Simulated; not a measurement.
# Relaxation around an O interstitial in AlP

An O interstitial in AlP, a crystal with space group F4̄3m: charge state −2, in a supercell of 55 atoms. The atoms were relaxed with r²SCAN.

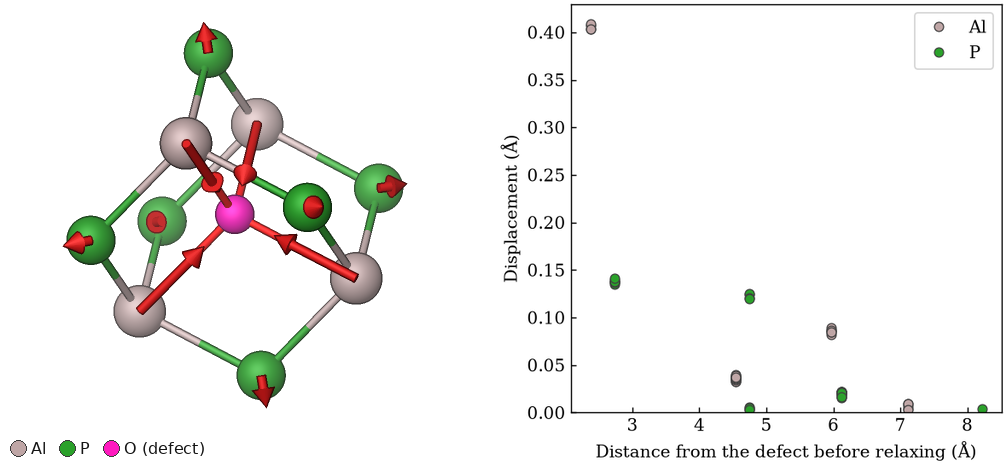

Left: the surroundings of the defect before relaxing, with arrows 4 times as long as the displacements. Right: how far each other atom moves.

The nearest neighbours of the O atom are four Al. Their distance from it shrinks from 2.37 to 1.97 Å on average. The largest displacement of another atom is 0.41 Å; beyond 5.8 Å, half the shortest distance between a defect and its periodic image, no atom moves by more than 0.09 Å.

Cost of the run (relaxation of atoms, r2SCAN, Al27P27O, 55 atoms, charge -2, k-mesh 2×2×2, cutoff 500 eV): 5.8 min of wall time on 4 threads of Arm Neoverse V1, shared host.
